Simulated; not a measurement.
# Relaxation around a B vacancy in B

A B vacancy in B, a crystal with space group R3̄m: charge state +1, in a supercell of 95 atoms. The atoms were relaxed with PBEsol.

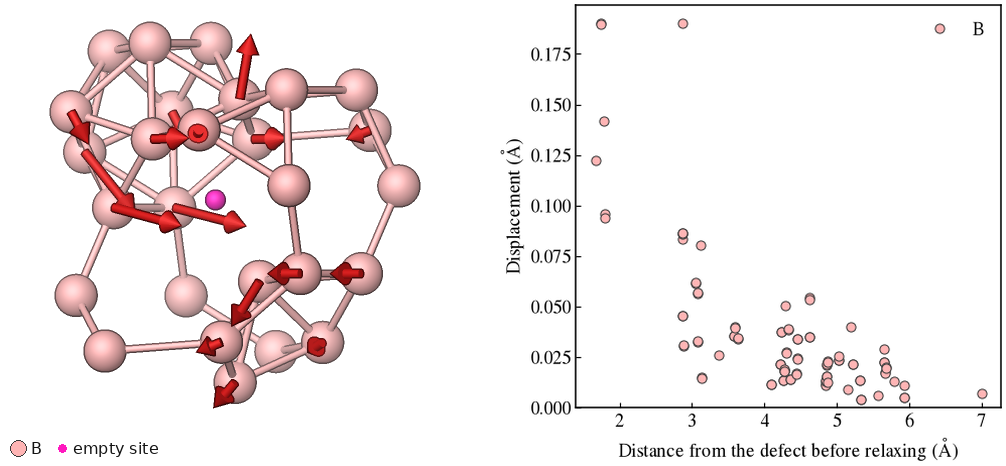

Left: the surroundings of the defect before relaxing, with arrows 8 times as long as the displacements. Right: how far each atom moves.

The nearest neighbours of the empty site are six B. Some of them move toward it and others away: B from 1.67–1.79 Å to 1.59–1.93 Å. The largest displacement is 0.19 Å; beyond 4.9 Å, half the shortest distance between a defect and its periodic image, no atom moves by more than 0.05 Å.

The run (relaxation of atoms, PBEsol, B, 95 atoms, charge +1, k-mesh 1×1×1, cutoff 420 eV) took 55 s on 4 threads of Arm Neoverse V1, shared host.
